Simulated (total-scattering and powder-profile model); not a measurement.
# G(r) of CdAg₂GeS₄ with X-rays and with neutrons

CdAg₂GeS₄, orthorhombic, space group Pna2₁ (No. 33), a = 13.799 Å, b = 7.995 Å and c = 6.618 Å (computed by DFT). Both functions were computed from this structure, cut at Q = 18 Å⁻¹.

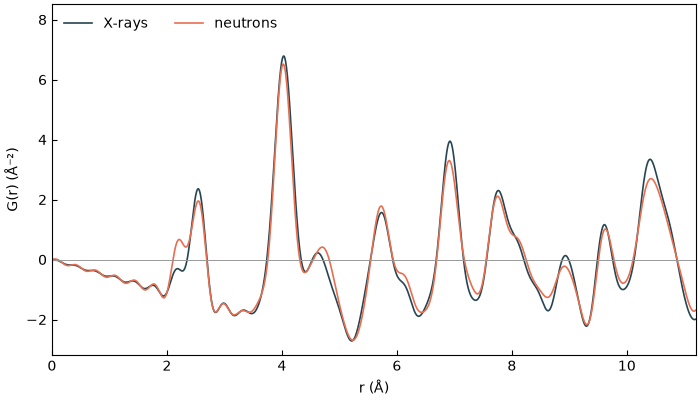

Every pair of atoms contributes at the same distance to both curves, but not with the same weight, since it counts by the product of what both atoms scatter. Ge–Ge pairs, nearest at 5.65 Å, have a weight of 1.16 with X-rays and 3.26 with neutrons (1 would be a pair of average scatterers). X-rays weigh atoms by their electrons (Cd 48, Ag 47, Ge 32 and S 16), neutrons by nuclear scattering lengths (Cd 4.9 fm, Ag 5.9 fm, Ge 8.2 fm and S 2.8 fm). The structure is taken as given: this run doesn't tell whether it is the form that the compound takes at room conditions.
